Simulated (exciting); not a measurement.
Consider LiBr, space group Fm-3m.

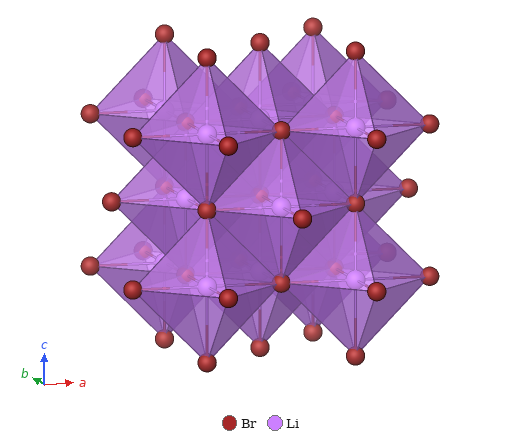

The structure (bromine red, lithium purple). Some periodic images of atoms are drawn too.

```
Br Li
1.0
     0.00000    2.75065    2.75065
     2.75065    0.00000    2.75065
     2.75065    2.75065    0.00000
Br Li
1 1
Direct
  0.50000 0.50000 0.50000
  0.00000 0.00000 0.00000
```

Absorber: atom 1, with 6 Li at 2.75 Å (octahedral, site symmetry m-3m). Method: exciting, all-electron LAPW+lo, PBEsol, exchange and screened direct term (singlet BSE), 5×5×5 shifted k points, 17 conduction bands, |G+q| up to 3 bohr⁻¹, full RPA screening with nempty = 38, Lorentzian half width 1.26 eV.

Question: Predict the Br K near-edge structure at this level.

Bound core exciton? Undecided on this mesh: the first bright state (over 5 % of the brightest) lies at -0.21 eV from the Kohn–Sham onset and at -0.51 eV from the lowest bare transition of its own mesh; weaker or dark states reach down to -1.12 eV. Maxima (height): 1.8 eV (1.00) and 13.3 eV (0.34).

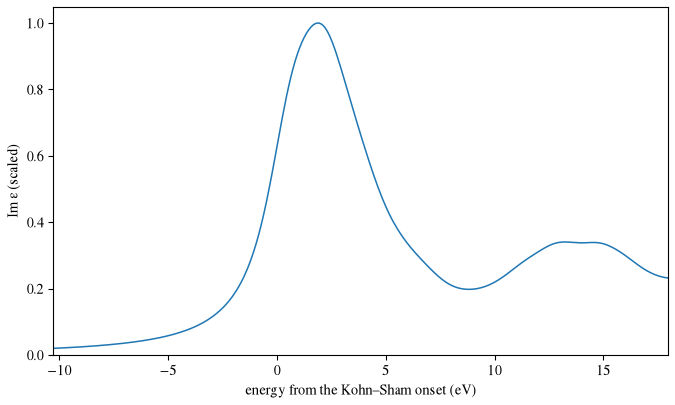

Energy from the Kohn–Sham onset, core level to the lowest empty state found on the meshes used; Im ε in relative units.

With 125 k points the binding energies are rough. The kernel cutoff is low for a compact core orbital, so the effect of exchange is a lower bound. The zero comes from the unshifted 4×4×4 ground-state mesh; it is exact only where the band minimum lies on that mesh. The structure is a published determination, not relaxed.

Wall times in the study that this comes from, which may hold more runs than are used here (exciting, PBEsol, LAPW, LiBr, 2 atoms), all on 2 MPI ranks of Arm Neoverse V2, shared host:

| run | k-mesh | empty bands | runs | wall time |
| --- | --- | --- | --- | --- |
| SCF | 4×4×4 | – | 2 | 14 to 21 s each |
| core-level BSE | 5×5×5 | 17 | 1 | 21 min |

Each time is that of one step. Some steps read the files of earlier runs, which need not all be listed here.

[Banner, clock and machine lines of the logs are left out without a mark of their own.]

[Logs are printed without paths, hosts, clocks, repeated set-up lines and the standing remarks that a program may print on its own settings, such as how far it seeks lower states.]

[Hosts, paths, dates, database ids (printed as entryN), source tags and the programs' standing remarks are cut or masked in the printed files.]
